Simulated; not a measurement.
**From PBE to G0W0: CsGeBr3 (R3m)**

Aim: the quasiparticle gap of CsGeBr3 (R3m), starting from PBE.

Program: an electronic-structure code. Level of theory: PBE, then G0W0 on it, plane waves, PAW. Results are calculated unless marked as measured.

## (1) Starting point

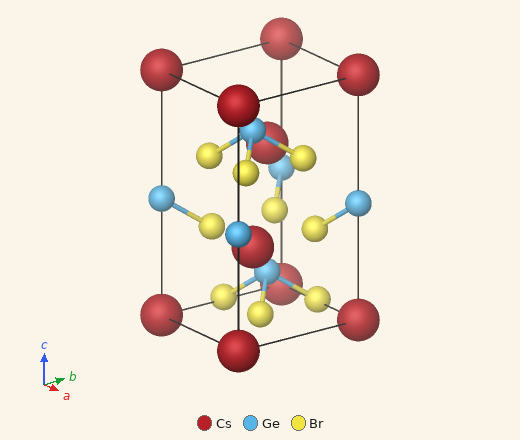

The starting structure, seen slightly off an axis (caesium red, germanium blue, bromine yellow). This picture shows the conventional cell, with its axes. Bonds to atoms that aren't drawn are left out. Some periodic images of atoms are drawn too.

The cell and positions are those that the Materials Project relaxed with its own functionals (PBE, PBE+U or r2SCAN), kept fixed. At the settings of the band run the largest force is still 0.17 eV/Å. Spin-orbit coupling is left out unless a step names it. The default PAW set here is soft_2. Its files were made with PBE.

## (2) Bands along the symmetry lines

Levels along a band path and on the mesh show where this functional puts the band edges.

This step: DFT, PBE, plane waves, PAW.

The input, input.yaml:

```yaml
crystal:
  lattice:
    - [3.9692828316, 2.2916665113, 3.3349688208]
    - [-3.9692828316, 2.2916665113, 3.3349688208]
    - [0.0, -4.5833330226, 3.3349688208]
  atoms:
    - { symbol: Cs, position: [0.00130404, 0.00130404, 0.00130404] }
    - { symbol: Ge, position: [0.47708291, 0.47708291, 0.47708291] }
    - { symbol: Br, position: [0.02866813, 0.50547246, 0.50547246] }
    - { symbol: Br, position: [0.50547246, 0.50547246, 0.02866813] }
    - { symbol: Br, position: [0.50547246, 0.02866813, 0.50547246] }
kpoints:
  mp_grid: { grid: [4, 4, 4] }
  band_path:
    path:
      - [[0.0, 0.0, 0.0], [0.5, 0.5, 0.5], [0.5185381912776, 0.4814618087224, 0.5]]
      - [[0.5000000000017, -0.481461808723, 0.4814618087213], [0.5000000000003, -8.921471206629e-13, 6.37240267667e-13], [0.0, 0.0, 0.0], [0.4907309043624, -0.4907309043624, 9.217444568505e-18]]
      - [[0.5092690956397, -2.832727177203e-13, 0.4907309043606], [0.5000000000009, -2.548597625659e-13, 0.4999999999994], [0.0, 0.0, 0.0]]
    npoints: 10
hamiltonian:
  xc: pbe
scf:
  occupations: { method: fermi_dirac, width: 0.02 }
  n_extra_bands: 5
output:
  forces: true
  stress: true
  eigenvalues: true
  write_density: true
  write_potential: true
  elf: true
  volumetric_format: npy
```

Started as:

```sh
$ dft run input.yaml --threads 3 --pin off --max-ram 64512MiB --backend cuda --events-out ev --progress --plain --runs-dir out --devices 1 --max-vram 24GiB  # rebuilt from the run's record
```

Numbers of over 12 decimals in the logs are rounded to 6 here.

Log:

```text
scf.n_extra_bands = 5 over 22 filled bands (N_el = 44.0): the run solves 27 bands
GPUs: using 1 of 1 available (devices: 1).
Engine: dft, x86_64-unknown-linux-gnu
Pseudopotentials: kind: paw
Pseudopotential: Cs, paw, valence charge 9, recommended cutoff 420 eV (normal), Cs.paw
Pseudopotential: Ge, paw, valence charge 14, recommended cutoff 420 eV (normal), Ge.paw
Pseudopotential: Br, paw, valence charge 7, recommended cutoff 420 eV (normal), Br.paw
Functional definition: PBE
  parameter kappa = 0.804
  parameter beta = 0.066725
  exchange = pbe_x(kappa = kappa, mu = beta*pi^2/3)
  correlation = pbe_c(beta = beta)
device memory: the entry about to start is reckoned to put 1.5 GiB on a device that reports 76.8 GiB free (of which the cap on the GPU budget leaves the run 24.0 GiB)
GPU FFT provider: cuFFT
GPU libraries: cuBLAS 13.8.2, cuFFT 12.4.0, cuSOLVER 12.3.4
Crystal: 5 atoms, lattice volume = 182.015 Å³
Basis set: ecut = 420 eV, 3569 PW (Γ), exchange–correlation on 80×80×80 points (8 copies of the dense FFT grid, shifted against one another)
Bands: 27, of which v1, the nominal top of the filled ones, is band 22 counted from 1 (21 counted from 0)
Symmetry: 6 space group operations
Space group: R3m (ITA 160), of the structure as read, at distance tolerance 5.7e-5 Å
k-points: 13 of 64 (time reversal used)
Non-local potential: Cs, projectors of the file, l = 0: 3, l = 1: 2, l = 2: 2, l = 3: 2
Non-local potential: Ge, projectors of the file, l = 0: 2, l = 1: 2, l = 2: 3, l = 3: 1
Non-local potential: Br, projectors of the file, l = 0: 2, l = 1: 2, l = 2: 2
PAW form: soft (Blöchl's): semilocal exchange-correlation on the pseudo side does not see the compensation charge
PAW one-centre angular grid: Cs, 194 points (default); XC on 64 Gauss nodes
PAW one-centre angular grid: Ge, 590 points (default); XC on 64 Gauss nodes
PAW one-centre angular grid: Br, 110 points (default); XC on 64 Gauss nodes
Initial density: superposition of atomic densities (neutral atoms: chi_scale 0, normalization atom), corrected by the library's trained network
Initial wavefunctions: pseudopotential atomic-orbital guess
GPU buffer pool allocated for 64000 grid points (all kernels)
GPU transforms: local potential and band sums: pruned to the plane-wave sphere, on 40×40×40
Functional: x = pbe(κ = 0.804, μ = 0.219515), c = pbe(β = 0.066725)
SCF iter   1: F=—  HF=-18320.940757 eV  |F-HF|=—  |Δ(HF+E_count)|=         —  Δρ=1.07e-3  dr2=2.96e-3  ethr=1.77e-3  ⟨swp⟩=9.1  Hψ=1920  notcnv=0
preconditioner: auto → Resta (q_TF=auto, 2.153 Å⁻¹)  ε∞=3.3  [insulator: Δε(μ)=1.226 eV  Ē_g=10.362 eV  σ=0.020 eV  W_gap=1.00  n_scr=26 (ndim 8)  ℏωp=15.6 eV  f_vac=0.040  D(μ)=0.00/eV (n_scr^D=0)  ε∞_Penn≈3.3]
SCF iter   2: F=—  HF=-18320.941113 eV  |F-HF|=—  |Δ(HF+E_count)|=   3.56e-4  Δρ=5.04e-4  dr2=3.51e-4  ethr=6.74e-6  ⟨swp⟩=3.8  Hψ=1006  notcnv=0  defer=13
SCF iter   3: F=—  HF=-18320.941212 eV  |F-HF|=—  |Δ(HF+E_count)|=   9.90e-5  Δρ=1.58e-4  dr2=3.26e-5  ethr=7.98e-7  ⟨swp⟩=2.5  Hψ=585  notcnv=0  defer=13
SCF iter   4: F=—  HF=-18320.941216 eV  |F-HF|=—  |Δ(HF+E_count)|=   4.01e-6  Δρ=3.59e-5  dr2=2.52e-6  ethr=7.42e-8  ⟨swp⟩=2.0  Hψ=624  notcnv=0  defer=13
SCF iter   5: F=—  HF=-18320.941218 eV  |F-HF|=—  |Δ(HF+E_count)|=   1.98e-6  Δρ=1.43e-5  dr2=4.60e-7  ethr=5.72e-9  ⟨swp⟩=2.0  Hψ=618  notcnv=0  defer=13
SCF iter   6: F=-18320.941218 eV  HF=-18320.941218 eV  |F-HF|=3.09e-8  |Δ(HF+E_count)|=   3.67e-7  Δρ=3.45e-6  dr2=2.38e-8  ethr=2.27e-10  ⟨swp⟩=15.2  Hψ=3335  notcnv=0
SCF 1 converged in 6 iterations: F = -18320.941218 eV  dr2 = 2.38e-8
  greatest PAW one-centre occupation: 0.998 electrons in one spin orbital (limit 2), on the Ge atom at site 1 (counted from 0), in its partial waves of l = 2
device memory: the entry about to start is reckoned to put 4.2 GiB on a device that reports 72.0 GiB free (of which the cap on the GPU budget leaves the run 24.0 GiB)
NSCF: frozen V_eff on 73 k-points, pencils in batches of 32, up to order 120
SCF converged after 6 iterations
Free energy (F): -18320.941218 eV
Harris-Foulkes:  -18320.941218 eV  (|F-HF|=3.09e-8)
Internal energy: -18320.941218 eV  (E = F + TS)
E sigma→0 (E₀):  -18320.941218 eV
Fermi energy:    4.626920 eV
--- Per-component energies (eV) ---
  E_band       = -321.967390
  E_kinetic    = 651.013092
  E_local      = -4109.472048  (includes V_loc(G=0)·N_el)
  E_nonlocal   = 654.228316
  E_hartree    = 1670.035511
  E_xc         = -1042.898186
  E_vxc        = -500.743628  (∫ρ·V_xc dr)
  E_paw        = -13820.436472  (= ΣΔE_a)
  E_vpaw       = -357.062856  (= ΣTr[D̂ρ^β])
  E_aug_tail   = 0.000284  (compensation charges beyond the density's cutoff)
  E_ewald      = -2323.411715
  E_smearing   = -0.000000  (= −TS)
  E_closure    = 0.000000  (closes the sum)
  Σ components = -18320.941218   (vs F -18320.941218, Δ=0.00e0)
--- Forces (eV/Å), atoms counted from 1 ---
  atom   1  Cs    -0.00000000     0.00000000    -0.00254220
  atom   2  Ge     0.00000000    -0.00000000     0.16995860
  atom   3  Br    -0.09123699    -0.05267570    -0.05579937
  atom   4  Br    -0.00000000     0.10535141    -0.05579937
  atom   5  Br     0.09123699    -0.05267570    -0.05579937
  max |Σ_I F_I| component: 1.83e-5 eV/Å
--- Stress (GPa, compression-positive) ---
        0.967873       0.000000       0.000000
        0.000000       0.967873       0.000000
        0.000000       0.000000       0.975134
  P = ⅓ Tr σ = 0.9703 GPa (9.703 kbar)
--- Band table (eV; the first three rows and the last of 13) ---
  k-point 0: bands = [... 18 lower, 1.6646, 1.7952, 1.7952, 1.8502, 7.0819, 7.9391, 7.9391, 8.1683, ... 1 higher]
  k-point 1: bands = [... 18 lower, 1.6043, 1.6057, 1.7252, 1.9649, 7.6248, 7.7559, 8.3704, 8.4190, ... 1 higher]
  k-point 2: bands = [... 18 lower, 1.5365, 1.5388, 1.6598, 2.4388, 6.1924, 8.5539, 8.6794, 8.9903, ... 1 higher]
  k-point 12: bands = [... 18 lower, 2.1484, 2.1484, 2.1643, 4.0210, 5.2329, 5.4342, 5.4342, 8.5895, ... 1 higher]
```

Elapsed: 11 s, on 1 × NVIDIA H100 80GB HBM3 (shared by 3 runs) with 3 threads of AMD EPYC 7R13 (Zen 3), shared host; peak memory 1 GiB.

Reading the cycles: dr2 is the Hartree energy of the density residual (eV), the measure of convergence; HF is the Harris–Foulkes estimate of the energy, which meets the free energy F at convergence.

Numbers from this step:

* pressure: 0.9703 GPa
* filled bands: 22
* gap: 1.212 eV
* valence top at: T
* conduction bottom at: T
* least direct gap: 1.212 eV

Over mesh and path the gap is 1.212 eV, direct, at k = (0.500, 0.500, 0.500).

Electronic bands along the path, in eV, zero at the top of the highest nominally filled band:

```csv
point,band 19,band 20,band 21,band 22,band 23,band 24,band 25,band 26
Γ,-2.36,-2.23,-2.23,-2.17,3.06,3.92,3.92,4.15
T,-1.87,-1.87,-1.86,0.00,1.21,1.41,1.41,4.57
H2,-1.88,-1.88,-1.86,-0.02,1.22,1.42,1.44,4.57
jump to H0,-1.88,-1.88,-1.86,-0.02,1.22,1.42,1.44,4.57
L,-2.48,-2.48,-2.36,-1.58,2.17,4.53,4.66,4.97
Γ,-2.36,-2.23,-2.23,-2.17,3.06,3.92,3.92,4.15
S0,-2.58,-2.54,-1.88,-0.77,1.71,1.89,4.65,5.21
jump to S2,-2.58,-2.54,-1.88,-0.77,1.71,1.89,4.65,5.21
F,-2.58,-2.54,-1.88,-0.77,1.71,1.88,4.65,5.21
Γ,-2.36,-2.23,-2.23,-2.17,3.06,3.92,3.92,4.15
```

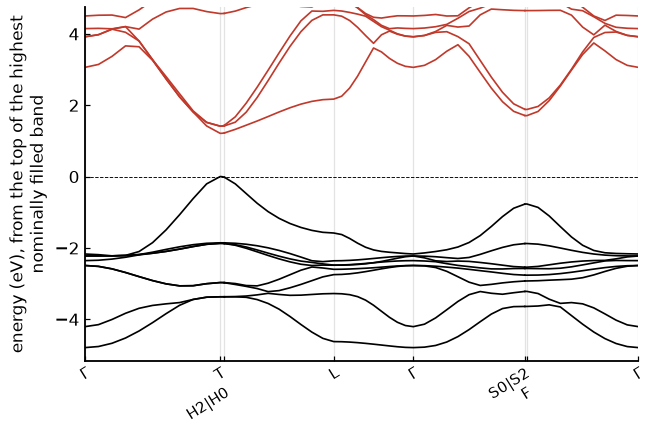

Electronic bands along the path; lines of filled and empty bands in two colours.

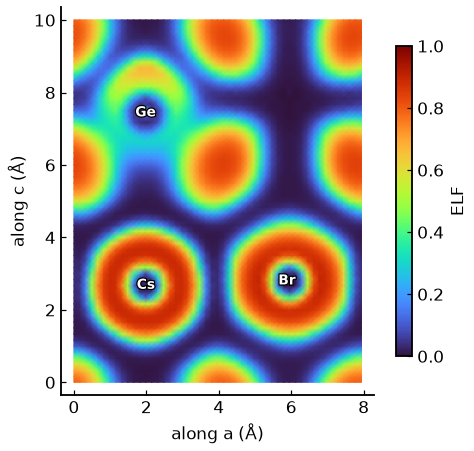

ELF in the ac plane of the conventional cell at fractional y = 0.000, with atoms of Cs and Ge and Br within 0.2 Å of it. It is the smooth field of the valence electrons, not physical close to the nuclei. The map starts off the cell's origin, so that atoms lie inside it.

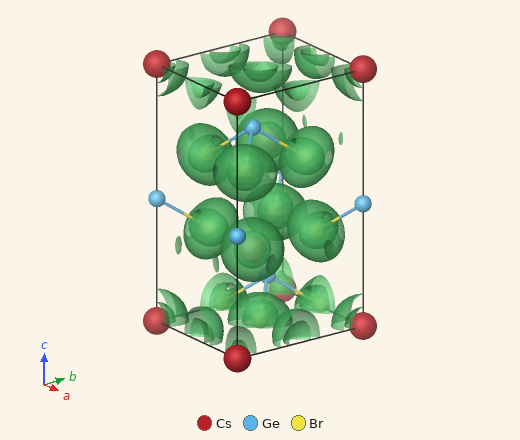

Surface of ELF = 0.82. Bonds to atoms that aren't drawn are left out.

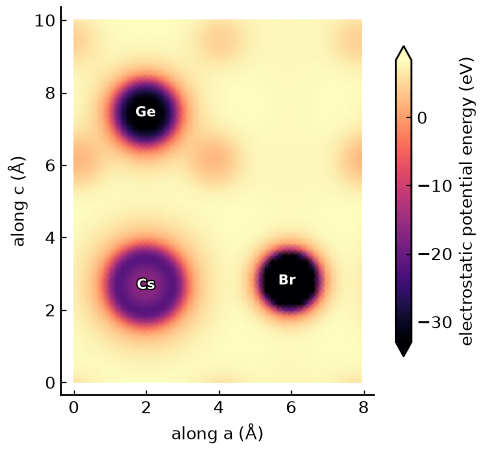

Electrostatic potential energy in the ac plane of the conventional cell at fractional y = 0.000, with atoms of Cs and Ge and Br within 0.2 Å of it. With pseudopotentials it is smooth inside the atoms' cores, unlike the true potential. The map starts off the cell's origin, so that atoms lie inside it.

## (3) One-shot GW

G0W0 replaces the xc potential by a self-energy built once from the orbitals of the start. Levels are corrected in the window of bands that the input names, at points of the mesh.

This step: G0W0 on PBE, plane waves, PAW.

input.yaml, the sections that differ from step 2:

```yaml
kpoints:
  mp_grid: { grid: [4, 4, 4] }
scf:
  occupations: { method: fixed }
gw:
  n_empty_bands: 998
  ecut_chi: 180.0
  qp_bands: [v2, c2]
  qp_kpoints: band_edges
  screening: { model: contour_deformation }
# crystal, hamiltonian: as in step 2
# output: removed
```

Log:

```text
GPUs: using 1 of 1 available (devices: 1).
[...]
GPU FFT provider: cuFFT
GPU libraries: cuBLAS 13.8.2, cuFFT 12.4.0, cuSOLVER 12.3.4
Crystal: 5 atoms, lattice volume = 182.015 Å³
Basis set: ecut = 420 eV, 3569 PW (Γ)
Bands: 27, of which v1, the nominal top of the filled ones, is band 22 counted from 1 (21 counted from 0)
Symmetry: 6 space group operations
[...]
k-points: 13 of 64 (time reversal used)
[...]
GPU buffer pool allocated for 64000 grid points (all kernels)
[...]
SCF iter   1: F=—  HF=-18320.941313 eV  |F-HF|=—  |Δ(HF+E_count)|=         —  Δρ=1.08e-3  dr2=2.93e-3  ethr=1.77e-3  ⟨swp⟩=5.8  Hψ=1457  notcnv=0  defer=34
[...]
SCF iter   6: F=-18320.941530 eV  HF=-18320.941530 eV  |F-HF|=2.96e-8  |Δ(HF+E_count)|=   3.19e-7  Δρ=3.60e-6  dr2=2.65e-8  ethr=2.27e-10  ⟨swp⟩=11.4  Hψ=1633  notcnv=0
SCF 1 converged in 6 iterations: F = -18320.941530 eV  dr2 = 2.65e-8
[...]
NSCF: frozen V_eff on 13 k-points, pencils in batches of 32, up to order 108
the band table was solved once the SCF had ended and its energy, with any forces and stress, was formed, with the checks that follow a solve (1646 applications of the Hamiltonian). They found nothing against the state; the energy, forces and stress were not computed again (output.eigenvalues in the input reference)
[...]
NSCF: frozen V_eff on 13 k-points
G₀W₀ screening: q 1/13
[... further progress lines ...]
[...]
SCF converged after 6 iterations
Free energy (F): -18320.941530 eV
[...]
Internal energy: -18320.941530 eV  (E = F + TS)
E sigma→0 (E₀):  -18320.941530 eV
Fermi energy:    4.020976 eV
[...]
--- Band table (eV; the first three rows and the last of 13) ---
  k-point 0: bands = [... 18 lower, 1.6646, 1.7952, 1.7952, 1.8502, 7.0819, 7.9392, 7.9392, 8.1683, ... 1 higher]
  k-point 1: bands = [... 18 lower, 1.6043, 1.6057, 1.7252, 1.9649, 7.6248, 7.7559, 8.3704, 8.4190, ... 1 higher]
  k-point 2: bands = [... 18 lower, 1.5365, 1.5388, 1.6598, 2.4388, 6.1924, 8.5539, 8.6794, 8.9903, ... 1 higher]
  k-point 12: bands = [... 18 lower, 2.1484, 2.1484, 2.1643, 4.0210, 5.2329, 5.4342, 5.4342, 8.5895, ... 1 higher]
--- G₀W₀: contour deformation, 7 samples at zero and on the imaginary axis and 2 off it, 64 q-points, 998 empty bands' worth ---
  eigenvalues of the whole cell's RPA ε∞ on this k-mesh (on a slab, of 1 + 4πα/V) = 5.7690, 5.7690, 6.0581; static W/v taken at q = 0 is 0.170528
  gw.qp_kpoints: band_edges: 4 of 13 stored k-points solved, in 1 pass; an edge of the gap read off the rows below is read off those points alone
    valence top: of the k-points left out ik 11 came nearest to being solved in a further pass, in band 22 (counted from 1, as in the quasiparticle table): it holds the edge there only if its correction is more favourable than any solved in that band by at least 1.138 eV; those differ by 0.338 eV
    conduction bottom: of the k-points left out ik 8 came nearest to being solved in a further pass, in band 23 (counted from 1, as in the quasiparticle table): it holds the edge there only if its correction is more favourable than any solved in that band by at least 0.512 eV; those differ by 0.074 eV
  `?` marks the rows in doubt; gw_qp.tsv's column doubts and the gw_qp event give each row's grounds
    ik  band        ε_KS         Σx   Σc(E_QP)       V_xc       Z   E_QP_lin       E_QP  E_QP is
     0    21      1.7952   -19.4744     2.5548   -15.7470  0.7335     0.5086     0.6226  root ?
     0    22      1.8502   -19.2747     2.5070   -15.6193  0.7304     0.6033     0.7018  root
     0    23      7.0819    -4.1310    -3.4648    -7.7854  0.8114     7.2723     7.2715  root
     0    24      7.9392    -3.6413    -3.4424    -7.3663  0.8102     8.2238     8.2217  root
     6    21      2.1440   -19.6976     2.5109   -15.9381  0.7362     0.8322     0.8954  root ?
     6    22      3.2522   -18.0832     0.9819   -16.2295  0.7506     2.3523     2.3804  root
     6    23      5.7290    -8.8016    -3.6452   -12.7109  0.7647     5.9948     5.9930  root
     6    24      5.9021    -8.6910    -3.6731   -12.6258  0.7621     6.1656     6.1638  root
    10    21      2.1520   -19.7215     2.5092   -15.9634  0.7362     0.8403     0.9031  root ?
    10    22      3.4368   -17.6966     0.7886   -16.0720  0.7528     2.5767     2.6009  root
    10    23      5.5208    -8.7183    -3.5735   -12.5446  0.7675     5.7752     5.7736  root
    10    24      5.6766    -8.5176    -3.5924   -12.3576  0.7656     5.9257     5.9241  root
    12    21      2.1643   -19.7570     2.5088   -15.9931  0.7364     0.8492     0.9091  root ?
    12    22      4.0210   -17.9240     0.5364   -16.5773  0.7568     3.1901     3.2108  root
    12    23      5.2329    -8.4956    -3.5148   -12.2568  0.7712     5.4808     5.4794  root
    12    24      5.4342    -8.1714    -3.5338   -11.9441  0.7694     5.6746     5.6732  root
```

It took 59 s on 1 × NVIDIA H100 80GB HBM3 (shared by 3 runs) with 3 threads; peak memory 4.2 GiB; 1.7 min of CPU time.

This step gave:

| Property | Result |
| --- | --- |
| bands summed | 1020 |
| RPA ε∞ on this mesh (eigenvalues) | 5.769, 5.769, 6.058 |
| plane waves in the screening matrix | 1009 |
| q-points in the mesh | 64 |
| G0W0 gap over the corrected points | 2.269 eV |
| k of the valence top | -0.5, -0.5, -0.5 |
| k of the conduction bottom | -0.5, -0.5, -0.5 |
| starting gap on the mesh | 1.212 eV |
| Z at the valence top | 0.7568 |
| Z at the conduction bottom | 0.7712 |
| least direct G0W0 gap over the corrected points | 2.269 eV |

Over 4 of 13 irreducible mesh points the G0W0 gap is 2.269 eV, direct, at k = (-0.500, -0.500, -0.500). The PBE gap of this run on the mesh is 1.212 eV. The two states that bound the G0W0 gap lie that far apart at the start, so the correction of the gap is 2.269 − 1.212 = +1.057 eV. The program marks 4 of the 16 corrected levels as in doubt (energies apart, Σc rises), neither edge state among them.

Labels follow the order of the start: v1 is the top filled band, c1 the lowest empty one; levels that stay degenerate share a row, the window can cut a multiplet, doubted levels are not marked in this list, bands outside the window were not corrected, and the list may be a part of the corrected levels. The levels before and after the correction (eV, zero at the valence-band top of each column):

```csv
,conduction bottom,valence top
Kohn-Sham,1.21,0.00
G0W0,2.27,0.00
```

```csv
,level,occupation,energy (eV)
Kohn-Sham,(-0.5 -0.5 -0.5) v2,2,-1.857
Kohn-Sham,(-0.5 -0.5 -0.5) v1,2,0.000
Kohn-Sham,(-0.5 -0.5 -0.5) c1,0,1.212
Kohn-Sham,(-0.5 -0.5 -0.5) c2,0,1.413
G0W0,(-0.5 -0.5 -0.5) v2,2,-2.302
G0W0,(-0.5 -0.5 -0.5) v1,2,0.000
G0W0,(-0.5 -0.5 -0.5) c1,0,2.269
G0W0,(-0.5 -0.5 -0.5) c2,0,2.462
```

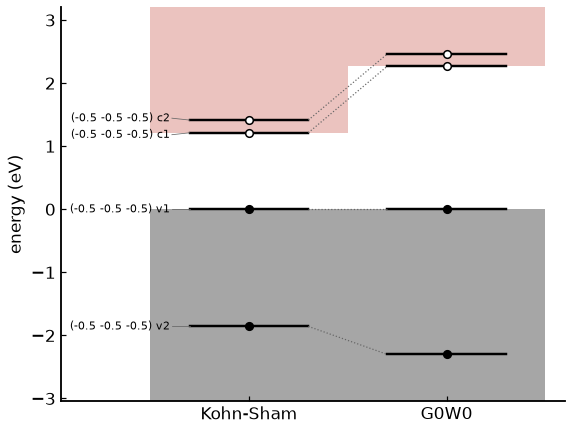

Levels before and after the correction. Shaded: valence and conduction bands. Filled marks are occupied levels, open marks empty ones.

The parts of the quasiparticle energy for the two states that bound the G0W0 gap, in eV on the run's own scale (QP = start + Σx + Σc − Vxc, with Σc at the quasiparticle energy):

```csv
edge,k,band,start,Σx,Σc,Vxc,Z,QP
valence top,"(-0.500, -0.500, -0.500)",22,4.021,−17.924,0.536,−16.577,0.757,3.211
conduction bottom,"(-0.500, -0.500, -0.500)",23,5.233,−8.496,−3.515,−12.257,0.771,5.479
```

(Continued in part 2 of 2.)

[Paths, hosts, dates, memory and timing lines, banners, echoed tables and standing remarks are left out of the program output.]

[Logs are printed without paths, hosts, clocks, repeated set-up lines and the standing remarks that a program may print on its own settings, such as how far it seeks lower states.]

[Runs of the session that timed out or met a known fault of the program may be left out.]

[Cells called generated may have been cut or substituted from an entry of the Crystallography Open Database or the Materials Project.]

[Hosts, paths, dates, database ids (printed as entryN), source tags and the programs' standing remarks are cut or masked in the printed files.]

[Where an RPA ε∞ is given, it is that of the G0W0 mesh and is not shown converged in it. Names of k-points follow the symmetry that the program found, which can be lower than the space group named. Band edges on a path are those of the sampled points; other points can move an edge, and change direct to indirect where valleys lie close.]

[Hybrid gaps are those of their k-mesh and are not shown converged in it.]
